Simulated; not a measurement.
# Run report: Ga2As2S, single-point calculation (part 1 of 2)

- system: Ga2As2S (slab, 5 atoms in the cell)
- method: DFT PBE+D3(BJ), scalar-relativistic, plane waves, PAW, PAW set soft_1, spin-polarised

The structure derives from an entry of the Crystallography Open Database. Figures and captions count atoms from 1; the log counts them from 0 in places.

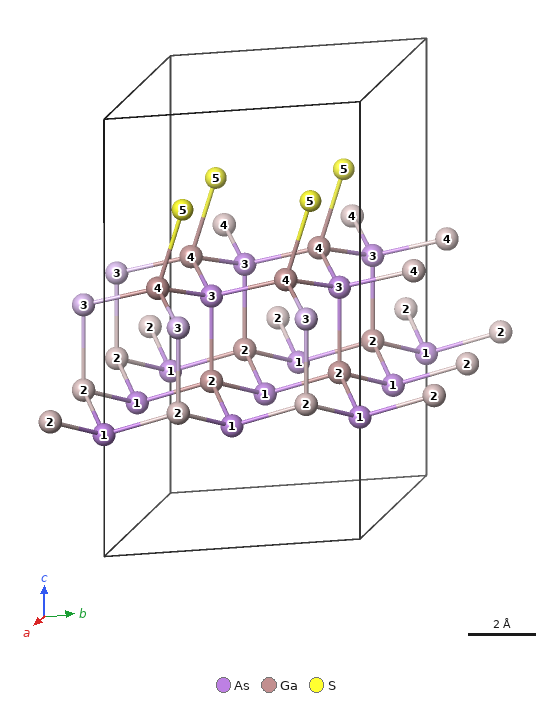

The structure as given in the input (ball-and-stick view of the 2 × 2 repeat of the cell, with the vacuum cut short, seen slightly off an axis; neighbours outside the cell are drawn fainter; atoms are numbered from 1 in the order of the input). An atom can appear more than once, as a periodic image. Near neighbours in the periodic cell (some may lie outside the picture): As has 3 Ga at 2.46 Å; Ga has 4 As at 2.46 to 2.66 Å; As has 4 Ga at 2.41 to 2.66 Å; Ga has 3 As at 2.41 Å and 1 S at 2.62 Å; S has 1 Ga at 2.62 Å.

**Input file**
```yaml
crystal:
  lattice:
    - [4.0137031116, 0.0, 0.0]
    - [-2.0068515558, 3.4759688579, 0.0]
    - [0.0, 0.0, 21.4411958002]
  atoms:
    - { symbol: As, position: [0.0, 0.0, 0.1865567591] }
    - { symbol: Ga, position: [0.3333333333, 0.6666666667, 0.2247679543] }
    - { symbol: As, position: [0.3333333333, 0.6666666667, 0.3487431006] }
    - { symbol: Ga, position: [0.6666666667, 0.3333333333, 0.3796987759] }
    - { symbol: S, position: [0.7777777778, 0.5555555556, 0.4962967504], spin: 2.0 }
basis:
  ecutwfc: 420
kpoints:
  mp_grid: { grid: [9, 9, 1] }
hamiltonian:
  xc: pbe
  pseudopotentials: { kind: paw, paw: { folder: soft_1 } }
  dispersion: d3bj
scf:
  occupations: { method: gaussian, width: 0.05 }
output:
  forces: true
  eigenvalues: true
  populations: true
  write_density: true
  write_potential: true
  elf: true
  volumetric_format: npy
magnetization:
  spin_polarized: true
efield:
  axis: 3
  dipole_correction: true
  ramp_width: 0.04
```

Machine: 1 thread of Arm Neoverse V2, 24 GiB of memory available, shared host.

Launch command:
```bash
dft run input.yaml --threads 1 --pin off --max-ram 3072MiB --backend cpu --events-out ev --progress --plain --runs-dir out
```

**Output**
```
Engine: dft, aarch64-unknown-linux-gnu
Pseudopotentials: kind: paw
Pseudopotential: As, paw, valence charge 15, recommended cutoff 420 eV (normal), [file]
Pseudopotential: Ga, paw, valence charge 13, recommended cutoff 420 eV (normal), [file]
Pseudopotential: S, paw, valence charge 6, recommended cutoff 420 eV (normal), [file]
Functional definition: PBE
  parameter kappa = 0.804
  parameter beta = 0.06672455060314922
  exchange = pbe_x(kappa = kappa, mu = beta*pi^2/3)
  correlation = pbe_c(beta = beta)
Crystal: 5 atoms, lattice volume = 299.137 Å³
Basis set: ecut = 420 eV, 5891 PW (Γ), exchange–correlation on 54×54×288 points (8 copies of the dense FFT grid, shifted against one another)
Bands: 39, of which v1, the nominal top of the filled ones, is band 31 counted from 1 (30 counted from 0)
Symmetry: 2 space group operations
k-points: 25 of 81 (time reversal used)
Non-local potential: As, projectors of the file, l = 0: 2, l = 1: 2, l = 2: 3, l = 3: 1
Non-local potential: Ga, projectors of the file, l = 0: 2, l = 1: 2, l = 2: 3, l = 3: 1
Non-local potential: S, projectors of the file, l = 0: 2, l = 1: 2, l = 2: 1
PAW form: soft (Blöchl's): semilocal exchange-correlation on the pseudo side does not see the compensation charge
PAW one-centre angular grid: As, 590 points (default); XC on 64 Gauss nodes
PAW one-centre angular grid: Ga, 590 points (default); XC on 64 Gauss nodes
PAW one-centre angular grid: S, 110 points (default); XC on 64 Gauss nodes
Initial density: superposition of atomic densities (neutral atoms: chi_scale 0, normalization atom)
Starting moments: Σ|m| = 2 μB on 1 of 5 sites
Initial wavefunctions: pseudopotential atomic-orbital guess
Functional: x = pbe(κ = 0.804, μ = 0.2195149727645171), c = pbe(β = 0.06672455060314922)
iter 1 solved again at ethr=2.07e-3 eV; its pass at ethr=3.10e-3 eV (dr2=1.29e0 eV) is discarded
SCF iter   1: F=—  HF=-18180.306902 eV  |F-HF|=—  |Δ(HF+E_count)|=         —  Δρ=1.15e-2 (↑1.14e-2 ↓1.15e-2)  dr2=1.28e0  dr2_m=8.94e-2  M=1.682 μB ∫|m|=1.752 μB  β_m=0.30  ethr=2.07e-3  p=0.000 e·Å  D=1.20e-6 V/Å  ΔV_dip=-0.00 eV  dr2_dipole=4.12e-2  V_vac-E_F(+/−)=6.60/6.60 eV  ⟨swp⟩=1.1  Hψ=11310  notcnv=0
efield: sawtooth ramp at fractional position 0.8214 (placed from the atoms, in the widest stretch of the axis that holds none; the zero of the levels goes with the place), width 0.0400; the density the first Hamiltonian is built on has a dipole p = 0.000 e·Å; the dipole correction subtracts the counter field D = 1.20e-6 V/Å, which shifts the + side's vacuum level by -0.00 eV against the − side's; the planar-averaged density in the ramp window peaks in size at 2.2e-6 e/Å³
preconditioner: auto → LDOS  [metal: Δε(μ)=0.007 eV  Ē_g=13.142 eV  σ=0.050 eV  W_gap=0.08  n_scr=56 (ndim 8)  ℏωp=13.9 eV  f_vac=0.541  D(μ)=6.04/eV (n_scr^D=42)]
spin=Collinear: LDOS preconditioning applied to the charge; magnetization (m = ρ↑ − ρ↓) channel mixes plain (no charge-response kernel on spin).
SCF iter   2: F=—  HF=-18180.241277 eV  |F-HF|=—  |Δ(HF+E_count)|=   6.56e-2  Δρ=8.43e-3 (↑8.40e-3 ↓8.43e-3)  dr2=5.38e-1  dr2_m=5.84e-2  M=1.685 μB ∫|m|=1.756 μB  β_m=0.30  ethr=2.07e-3  p=-0.009 e·Å  D=-5.34e-3 V/Å  ΔV_dip=0.11 eV  dr2_dipole=9.95e-5  V_vac-E_F(+/−)=6.58/6.47 eV  ⟨swp⟩=2.2  Hψ=2340  notcnv=0  κ⁻¹=1.0e0(r=1)
SCF iter   3: F=—  HF=-18180.224917 eV  |F-HF|=—  |Δ(HF+E_count)|=   1.64e-2  Δρ=5.02e-3 (↑5.02e-3 ↓4.65e-3)  dr2=1.08e-1  dr2_m=3.68e-2  M=1.723 μB ∫|m|=1.794 μB  β_m=0.30  ethr=8.68e-4  p=-0.025 e·Å  D=-1.51e-2 V/Å  ΔV_dip=0.32 eV  dr2_dipole=5.24e-3  V_vac-E_F(+/−)=6.57/6.24 eV  ⟨swp⟩=3.1  Hψ=2935  notcnv=0  defer=4  κ⁻¹=5.4e-2(r=2)
SCF iter   4: F=—  HF=-18180.243011 eV  |F-HF|=—  |Δ(HF+E_count)|=   1.81e-2  Δρ=3.16e-3 (↑3.16e-3 ↓2.79e-3)  dr2=1.81e-2  dr2_m=2.22e-2  M=1.761 μB ∫|m|=1.831 μB  β_m=0.30  ethr=1.74e-4  p=-0.041 e·Å  D=-2.51e-2 V/Å  ΔV_dip=0.54 eV  dr2_dipole=4.99e-3  V_vac-E_F(+/−)=6.54/6.01 eV  ⟨swp⟩=2.7  Hψ=3206  notcnv=0  defer=81  κ⁻¹=9.1e-3(r=3)
SCF iter   5: F=—  HF=-18180.259127 eV  |F-HF|=—  |Δ(HF+E_count)|=   1.61e-2  Δρ=2.37e-3 (↑2.33e-3 ↓2.37e-3)  dr2=1.28e-2  dr2_m=1.41e-2  M=1.799 μB ∫|m|=1.867 μB  β_m=0.30  ethr=2.91e-5  p=-0.050 e·Å  D=-3.05e-2 V/Å  ΔV_dip=0.65 eV  dr2_dipole=7.11e-3  V_vac-E_F(+/−)=6.54/5.88 eV  ⟨swp⟩=2.3  Hψ=2632  notcnv=0  defer=91  κ⁻¹=5.4e-4(r=4)
SCF iter   6: F=—  HF=-18180.269260 eV  |F-HF|=—  |Δ(HF+E_count)|=   1.01e-2  Δρ=1.92e-3 (↑1.67e-3 ↓1.92e-3)  dr2=7.03e-3  dr2_m=8.70e-3  M=1.834 μB ∫|m|=1.900 μB  β_m=0.30  ethr=2.07e-5  p=-0.062 e·Å  D=-3.72e-2 V/Å  ΔV_dip=0.80 eV  dr2_dipole=4.43e-3  V_vac-E_F(+/−)=6.54/5.74 eV  ⟨swp⟩=2.1  Hψ=2362  notcnv=0  defer=103  κ⁻¹=1.2e-4(r=5)
SCF iter   7: F=—  HF=-18180.275296 eV  |F-HF|=—  |Δ(HF+E_count)|=   6.04e-3  Δρ=1.50e-3 (↑1.28e-3 ↓1.50e-3)  dr2=3.03e-3  dr2_m=5.29e-3  M=1.856 μB ∫|m|=1.921 μB  β_m=1.20  ethr=1.13e-5  p=-0.071 e·Å  D=-4.32e-2 V/Å  ΔV_dip=0.93 eV  dr2_dipole=1.78e-3  V_vac-E_F(+/−)=6.56/5.63 eV  ⟨swp⟩=2.0  Hψ=2336  notcnv=0  defer=104
Mixer restart at iter 7: flushing history
spin-set hold released at iteration 7 (site moments contracting): the magnetisation degrees of freedom join the quasi-Newton model from the next iteration; the mixer history was flushed
SCF iter   8: F=—  HF=-18180.288664 eV  |F-HF|=—  |Δ(HF+E_count)|=   1.34e-2  Δρ=1.20e-3 (↑3.35e-4 ↓1.20e-3)  dr2=5.81e-2  dr2_m=1.09e-3  M=1.921 μB ∫|m|=1.984 μB  β_m=0.41  ethr=4.88e-6  p=-0.072 e·Å  D=-4.38e-2 V/Å  ΔV_dip=0.94 eV  dr2_dipole=3.24e-2  V_vac-E_F(+/−)=6.54/5.60 eV  ⟨swp⟩=2.2  Hψ=2462  notcnv=0  defer=104  recentre
density mixer auto → msr1: a metal under ldos (density of states about μ 0.84 of a free-electron gas's, 56 screened modes)
SCF iter   9: F=—  HF=-18180.280833 eV  |F-HF|=—  |Δ(HF+E_count)|=   7.83e-3  Δρ=1.26e-3 (↑8.95e-4 ↓1.26e-3)  dr2=8.75e-3  dr2_m=3.14e-3  M=1.881 μB ∫|m|=1.946 μB  β_m=0.71  ethr=4.88e-6  p=-0.073 e·Å  D=-4.41e-2 V/Å  ΔV_dip=0.95 eV  dr2_dipole=5.01e-3  V_vac-E_F(+/−)=6.56/5.61 eV  ⟨swp⟩=2.0  Hψ=2413  notcnv=0  defer=105
SCF iter  10: F=—  HF=-18180.287054 eV  |F-HF|=—  |Δ(HF+E_count)|=   6.22e-3  Δρ=4.37e-4 (↑1.82e-4 ↓4.37e-4)  dr2=6.61e-3  dr2_m=1.71e-4  M=1.934 μB ∫|m|=1.999 μB  β_m=0.82  ethr=4.88e-6  p=-0.081 e·Å  D=-4.93e-2 V/Å  ΔV_dip=1.06 eV  dr2_dipole=3.56e-3  V_vac-E_F(+/−)=6.59/5.53 eV  ⟨swp⟩=2.5  Hψ=3440  notcnv=0  defer=105
SCF iter  11: F=—  HF=-18180.287074 eV  |F-HF|=—  |Δ(HF+E_count)|=   1.97e-5  Δρ=2.96e-4 (↑2.04e-4 ↓2.96e-4)  dr2=1.33e-3  dr2_m=8.78e-5  M=1.940 μB ∫|m|=2.004 μB  β_m=0.72  ethr=4.88e-6  p=-0.083 e·Å  D=-5.04e-2 V/Å  ΔV_dip=1.08 eV  dr2_dipole=6.08e-4  V_vac-E_F(+/−)=6.59/5.51 eV  ⟨swp⟩=2.0  Hψ=2447  notcnv=0  defer=104
SCF iter  12: F=—  HF=-18180.287001 eV  |F-HF|=—  |Δ(HF+E_count)|=   7.29e-5  Δρ=6.26e-5 (↑4.44e-5 ↓6.26e-5)  dr2=3.44e-5  dr2_m=4.36e-6  M=1.944 μB ∫|m|=2.009 μB  β_m=0.70  ethr=2.14e-6  p=-0.086 e·Å  D=-5.18e-2 V/Å  ΔV_dip=1.11 eV  dr2_dipole=8.39e-6  V_vac-E_F(+/−)=6.60/5.49 eV  ⟨swp⟩=2.0  Hψ=2805  notcnv=0  defer=104
SCF iter  13: F=—  HF=-18180.287042 eV  |F-HF|=—  |Δ(HF+E_count)|=   4.11e-5  Δρ=1.91e-5 (↑1.91e-5 ↓1.87e-5)  dr2=3.10e-6  dr2_m=6.70e-7  M=1.944 μB ∫|m|=2.009 μB  β_m=0.74  ethr=5.55e-8  p=-0.086 e·Å  D=-5.19e-2 V/Å  ΔV_dip=1.11 eV  dr2_dipole=5.83e-7  V_vac-E_F(+/−)=6.60/5.49 eV  ⟨swp⟩=2.0  Hψ=2942  notcnv=0  defer=133
SCF iter  14: F=—  HF=-18180.287044 eV  |F-HF|=—  |Δ(HF+E_count)|=   1.56e-6  Δρ=8.78e-6 (↑8.76e-6 ↓8.78e-6)  dr2=1.13e-6  dr2_m=9.82e-8  M=1.944 μB ∫|m|=2.009 μB  β_m=0.66  ethr=5.00e-9  p=-0.086 e·Å  D=-5.18e-2 V/Å  ΔV_dip=1.11 eV  dr2_dipole=3.68e-7  V_vac-E_F(+/−)=6.60/5.49 eV  ⟨swp⟩=2.0  Hψ=3363  notcnv=0  defer=133
SCF iter  15: F=—  HF=-18180.287044 eV  |F-HF|=—  |Δ(HF+E_count)|=   1.47e-8  Δρ=3.29e-6 (↑2.78e-6 ↓3.29e-6)  dr2=1.64e-7  dr2_m=1.72e-8  M=1.944 μB ∫|m|=2.009 μB  β_m=0.65  ethr=1.82e-9  p=-0.086 e·Å  D=-5.18e-2 V/Å  ΔV_dip=1.11 eV  dr2_dipole=8.19e-8  V_vac-E_F(+/−)=6.60/5.49 eV  ⟨swp⟩=2.0  Hψ=3345  notcnv=0  defer=133
SCF iter  16: F=—  HF=-18180.287044 eV  |F-HF|=—  |Δ(HF+E_count)|=   5.65e-8  Δρ=1.35e-6 (↑1.31e-6 ↓1.35e-6)  dr2=3.18e-8  dr2_m=3.31e-9  M=1.944 μB ∫|m|=2.009 μB  β_m=0.65  ethr=1.61e-10  p=-0.086 e·Å  D=-5.18e-2 V/Å  ΔV_dip=1.11 eV  dr2_dipole=1.50e-8  V_vac-E_F(+/−)=6.60/5.49 eV  ⟨swp⟩=17.7  Hψ=14555  notcnv=0
iter 17 met the thresholds in force, and the SCF goes on: an eigenvalue changes by 0.62 meV, over its tolerance of 0.50 meV (output.eigenvalues, Limitations)
SCF iter  17: F=-18180.287044 eV  HF=-18180.287044 eV  |F-HF|=3.64e-9  |Δ(HF+E_count)|=   7.78e-9  Δρ=4.97e-7 (↑3.84e-7 ↓4.97e-7)  dr2=8.81e-10  dr2_m=4.24e-10  M=1.944 μB ∫|m|=2.009 μB  β_m=0.73  ethr=5.13e-11  p=-0.086 e·Å  D=-5.18e-2 V/Å  ΔV_dip=1.11 eV  dr2_dipole=2.04e-10  V_vac-E_F(+/−)=6.60/5.49 eV  ⟨swp⟩=9.3  Hψ=11931  notcnv=0
SCF iter  18: F=-18180.287044 eV  HF=-18180.287044 eV  |F-HF|=6.91e-10  |Δ(HF+E_count)|=   3.91e-9  Δρ=1.58e-7 (↑1.32e-7 ↓1.58e-7)  dr2=9.45e-11  dr2_m=4.51e-11  M=1.944 μB ∫|m|=2.009 μB  ethr=1.42e-12  p=-0.086 e·Å  D=-5.18e-2 V/Å  ΔV_dip=1.11 eV  dr2_dipole=5.83e-12  V_vac-E_F(+/−)=6.60/5.49 eV  ⟨swp⟩=7.0  Hψ=11348  notcnv=0
SCF 1 converged in 18 iterations: F = -18180.287044 eV  dr2 = 9.45e-11
  greatest PAW one-centre occupation: 0.999 electrons in one spin orbital (limit 2), on the As atom at site 0 (counted from 0), in its partial waves of l = 2
```

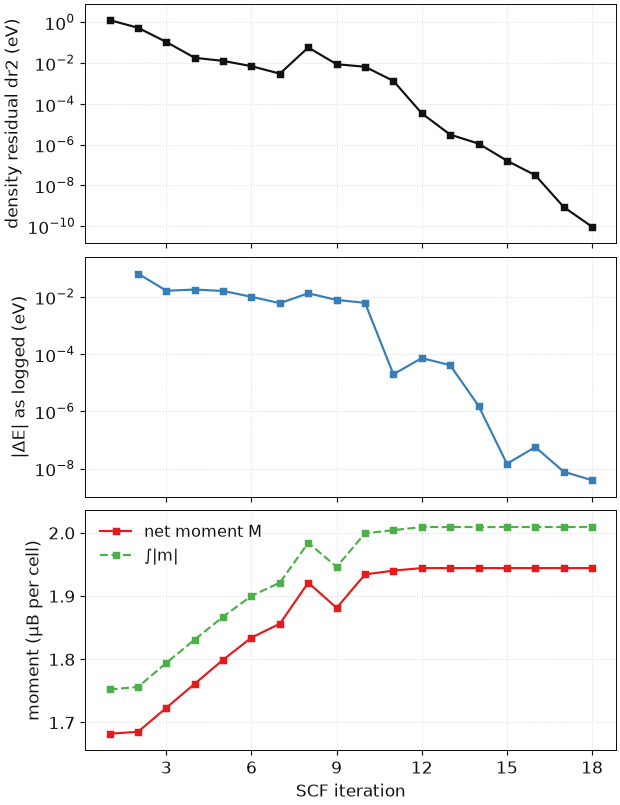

Convergence of the self-consistent field: density residual dr2, size of the energy change and magnetic moment against the SCF iteration. The residual comes down, with one marked jump up, by a factor of about 20, at step 8. The net moment goes from 1.7 to 1.9 μB per cell.

Run time: the PBE+D3(BJ) single point behind this (5 atoms in its input) took 1.9 min (wall time) on one thread of Arm Neoverse V2. The machine was shared, and the program was a development build.
